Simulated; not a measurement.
# RbPrSn: from a guess to a relaxed structure, part 2 of 2

Aim: relax a trial structure of RbPrSn and see where it ends.

DFT PBE, scalar-relativistic, plane waves, PAW; 4f electrons in the core of a trivalent norm-conserving potential.

## Step 4: Coarse relaxation, continued

The end of the coarse run is made exact in the group found at a tolerance of 0.06 Å and reduced to its primitive cell.

input.yaml

```yaml
crystal:
  lattice:
    - [5.7835219475, 0.0, 0.0]
    - [-2.8917609738, 5.0086769299, 0.0]
    - [0.0, 0.0, 3.6953030932]
  atoms:
    - { symbol: Rb, position: [0.3333333333, 0.6666666667, 0.5] }
    - { symbol: Pr, position: [0.0, 0.0, 0.0] }
    - { symbol: Sn, position: [0.6666666667, 0.3333333333, 0.5] }
basis:
  ecutwfc: 660
kpoints:
  mp_grid: { grid: [3, 3, 6] }
hamiltonian:
  xc: pbe
  pseudopotentials:
    kind: paw
    paw: { Pr: "pseudopotentials/pbe/nc/lanthanide_3plus/Pr.nc.paw" }
scf:
  occupations: { method: gaussian, width: 0.1 }
  lower_state_search: "off"
output:
  forces: true
  stress: true
  eigenvalues: true
relax:
  adjacent_minimum: "off"
  f_tol: 0.04
  max_steps: 70
  cell: { stress_tol: 0.4 }
```

The run is started by

```
dft run input.yaml --threads 1 --pin off --max-ram 2560MiB --backend cpu --events-out ev --progress --plain --runs-dir out
```

Standard output, shortened:

```text
Warning: RAYON_NUM_THREADS=1 ignored (pool sized by the plan → 1); use --threads N
Pr: read from a norm-conserving record beside PAW files; such a site has no one-centre terms, and under a hybrid no exact exchange with its core (scaled_semilocal), whatever hamiltonian.pseudopotentials.frozen_core_exchange says
[...]
Pseudopotentials: kind: paw
Pseudopotential: Rb, paw, valence charge 9, recommended cutoff 420 eV (normal), Rb.paw
Pseudopotential: Pr, nc, valence charge 11, recommended cutoff 653.07327 eV (normal), <dir>
Pseudopotential: Sn, paw, valence charge 14, recommended cutoff 420 eV (normal), Sn.paw
Functional definition: PBE
[...]
Crystal: 3 atoms, lattice volume = 107.045 Å³
Basis set: ecut = 660 eV, 4143 PW (Γ), exchange–correlation on 100×100×64 points (8 copies of the dense FFT grid, shifted against one another)
[...]
  atom   2  Pr     0.00000000     0.00000000    -0.00000000
  atom   3  Sn     0.00000000     0.00000000    -0.00000000
[...]
--- Stress (GPa, compression-positive) ---
        0.022188      -0.000000       0.000000
       -0.000000       0.022188       0.000000
        0.000000       0.000000       0.371465
  P = ⅓ Tr σ = 0.1386 GPa (1.386 kbar)
--- Band table (eV; the first three rows and the last of 12) ---
[... band rows left out ...]
[...]
--- Relaxed structure (3 steps of the walk, 3 accepted, 1 SCFs on fresh bases) ---
  F+E_penalty+E_count = -10293.79234351 eV   max|allowed force component| = 1.172e-16 eV/Å   (the final SCF, on the basis selected at the relaxed cell)
  cell:  # Å, volume = 106.3747 Å³
    - [5.920063626856082, 2.954874718689787e-11, 0.0]
    - [-2.9600318134536314, 5.126925492862832, 0.0]
    - [0.0, 0.0, 3.5047323324604056]
  atoms:
    - { symbol: Rb, position: [0.3333333333333332, 0.6666666666666665, 0.5] }
    - { symbol: Pr, position: [1.4827137193023094e-33, 1.145011241532175e-33, 0.0] }
    - { symbol: Sn, position: [0.6666666666666666, 0.3333333333333333, 0.5] }
```

Run time: 8.7 s. Hardware: 1 thread of AMD EPYC 9R45 (Zen 5), shared host; peak memory 0.45 GiB.

The steps of the relaxation:

| step | E - E(step 1) (eV/cell) | largest force component (eV/Å) | pressure (GPa) | volume (Å³) |
| --- | --- | --- | --- | --- |
| 1 | 0.0000 | 0.0000 | 0.02 | 107.04 |
| 2 | -0.0556 | 0.0000 | -0.02 | 106.77 |
| 3 | -0.0606 | 0.0000 | 0.14 | 106.37 |
| 4 | -0.0606 | 0.0000 | 0.14 | 106.37 |

Step 1 is the start. Step 4 repeats the geometry before it on a plane-wave basis chosen anew for that cell, so its energy need not be comparable with the rows above.

|  | before | after | change |
| --- | --- | --- | --- |
| a (Å) | 5.784 | 5.920 | +2.4 % |
| b (Å) | 5.784 | 5.920 | +2.4 % |
| c (Å) | 3.695 | 3.505 | -5.2 % |
| volume (Å³/atom) | 35.68 | 35.46 | -0.6 % |
| shortest distance (Å) | 3.339 | 3.418 | +2.4 % |
| space group (0.01 Å) | P-6m2 | P-6m2 | same |

Forces and stress were held to the start's 12 operations: a distortion of lower symmetry was not tested.

## Step 5: Relaxation on the finer mesh

The end of the coarse run is made exact in the group found at a tolerance of 0.06 Å and reduced to its primitive cell.

input.yaml

```yaml
crystal:
  lattice:
    - [5.9200636269, 0.0, 0.0]
    - [-2.9600318134, 5.1269254929, 0.0]
    - [0.0, 0.0, 3.5047323325]
  atoms:
    - { symbol: Rb, position: [0.3333333333, 0.6666666667, 0.5] }
    - { symbol: Pr, position: [0.0, 0.0, 0.0] }
    - { symbol: Sn, position: [0.6666666667, 0.3333333333, 0.5] }
basis:
  ecutwfc: 660
kpoints:
  mp_grid: { grid: [12, 12, 14] }
hamiltonian:
  xc: pbe
  pseudopotentials:
    kind: paw
    paw: { Pr: "pseudopotentials/pbe/nc/lanthanide_3plus/Pr.nc.paw" }
scf:
  occupations: { method: gaussian, width: 0.1 }
output:
  forces: true
  stress: true
  eigenvalues: true
  write_density: true
  write_potential: true
  elf: true
  volumetric_format: npy
relax:
  adjacent_minimum: "off"
  f_tol: 0.01
  max_steps: 80
  cell: { stress_tol: 0.05 }
```

The run is started by

```
dft run input.yaml --threads 1 --pin off --max-ram 2560MiB --backend cpu --events-out ev --progress --plain --runs-dir out
```

Standard output, shortened:

```text
Warning: RAYON_NUM_THREADS=1 ignored (pool sized by the plan → 1); use --threads N
Pr: read from a norm-conserving record beside PAW files; such a site has no one-centre terms, and under a hybrid no exact exchange with its core (scaled_semilocal), whatever hamiltonian.pseudopotentials.frozen_core_exchange says
[...]
[... 5 set-up lines as earlier in the session ...]
[...]
Crystal: 3 atoms, lattice volume = 106.375 Å³
Basis set: ecut = 660 eV, 4119 PW (Γ), exchange–correlation on 100×100×60 points (8 copies of the dense FFT grid, shifted against one another)
[...]
  atom   2  Pr    -0.00000000     0.00000000     0.00000000
  atom   3  Sn    -0.00000000     0.00000000     0.00000000
[...]
--- Stress (GPa, compression-positive) ---
        0.029631       0.000000       0.000000
        0.000000       0.029631       0.000000
        0.000000       0.000000      -0.006733
  P = ⅓ Tr σ = 0.0175 GPa (0.175 kbar)
--- Band table (eV; the first three rows and the last of 152) ---
[... band rows left out ...]
[...]
--- Relaxed structure (3 steps of the walk, 3 accepted, 1 SCFs on fresh bases) ---
  F+E_penalty+E_count = -10293.78461837 eV   max|allowed force component| = 1.357e-16 eV/Å   (the final SCF, on the basis selected at the relaxed cell)
  cell:  # Å, volume = 106.7104 Å³
    - [5.859344432538971, -2.857126632431418e-11, 0.0]
    - [-2.9296722162447417, 5.074341128115951, 0.0]
    - [0.0, 0.0, 3.589039265409643]
  atoms:
    - { symbol: Rb, position: [0.3333333333333333, 0.6666666666666667, 0.49999999999999994] }
    - { symbol: Pr, position: [4.630020869928962e-34, 8.681690615268333e-34, 0.0] }
    - { symbol: Sn, position: [0.6666666666666667, 0.33333333333333337, 0.49999999999999994] }
```

It took 95 s on 1 thread of AMD EPYC 9R45 (Zen 5), shared host; peak memory 0.84 GiB.

The steps of the relaxation:

| step | E - E(step 1) (eV/cell) | largest force component (eV/Å) | pressure (GPa) | volume (Å³) |
| --- | --- | --- | --- | --- |
| 1 | 0.0000 | 0.0000 | 0.07 | 106.37 |
| 2 | -0.0080 | 0.0000 | 0.01 | 106.64 |
| 3 | -0.0103 | 0.0000 | 0.02 | 106.71 |
| 4 | -0.0103 | 0.0000 | 0.02 | 106.71 |

Step 1 is the start. Step 4 repeats the geometry before it on a plane-wave basis chosen anew for that cell, so its energy need not be comparable with the rows above.

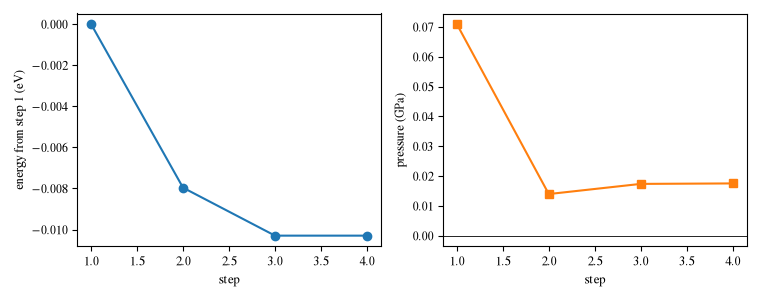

Energy and pressure along the relaxation.

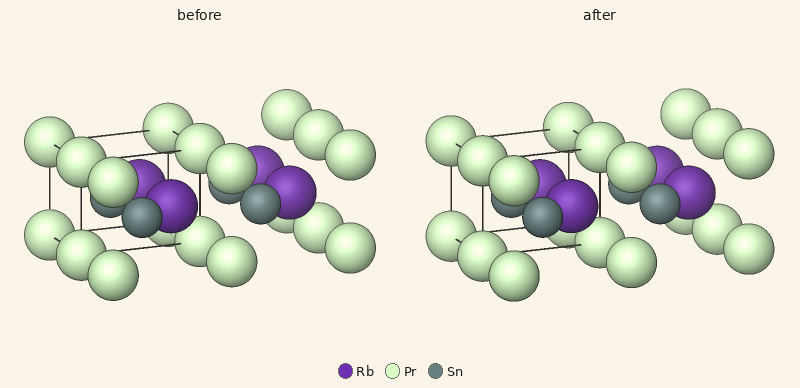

Before and after, at one scale.

|  | before | after | change |
| --- | --- | --- | --- |
| a (Å) | 5.920 | 5.859 | -1.0 % |
| b (Å) | 5.920 | 5.859 | -1.0 % |
| c (Å) | 3.505 | 3.589 | +2.4 % |
| volume (Å³/atom) | 35.46 | 35.57 | +0.3 % |
| shortest distance (Å) | 3.418 | 3.383 | -1.0 % |
| space group (0.01 Å) | P-6m2 | P-6m2 | same |

Forces and stress were held to the start's 12 operations: a distortion of lower symmetry was not tested.

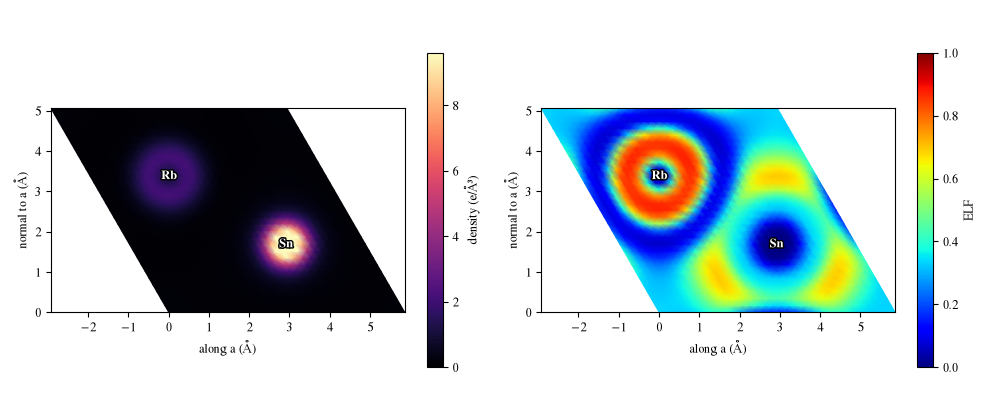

Density (left) and ELF (right) in a lattice plane of the grid's cell (edges 5.86 and 5.86 Å, at 0.500 of the third edge), which holds Rb and Sn. Only atoms in the plane are labelled; the density scale stops at 9.61 e/Å³. Both are smooth fields of the valence electrons: close to the nuclei they are not physical.

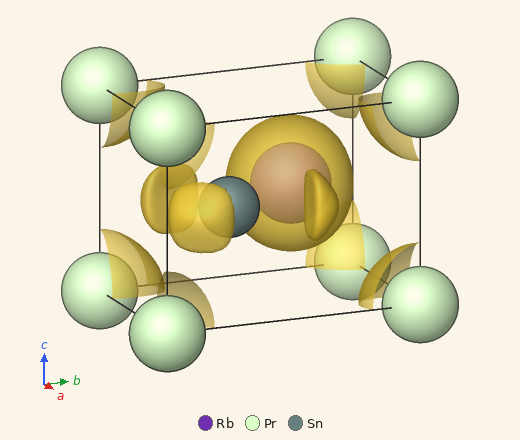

Surface of ELF = 0.64, drawn in one cell.

Maxima of ELF outside the ion cores: 0.70 beside Sn, off the lines to its neighbours, 1.7 Å from Sn.

## Step 6: What came out

The summary covers parts 1 to 2. Changes of volume or cell count from the first structure of part 1.

| quantity | value |
| --- | --- |
| symmetry at the end (tolerance 0.05 Å) | space group P-6m2 (No. 187) |
| conventional cell | a = 5.859 Å, b = 5.859 Å, c = 3.589 Å, α = 90.00°, β = 90.00°, γ = 120.00° |
| volume | 35.57 Å³/atom |
| energy over the elements, grey Sn | +0.11 eV/atom |
| gap on the mesh | none (metal) |

**Reading.** The space group P-6m2 (No. 187) is kept, and the volume per atom grows by 1.3 % from the first guess. The formation energy is positive, so the separate elements lie lower. No finished test with a distortion of lower symmetry is shown, so the end may be a saddle point. Spin-orbit coupling is left out, which matters for the bands of Pr. The lanthanide's 4f electrons sit in the core of its potential, so it is trivalent by construction and shows no f bands or moments.
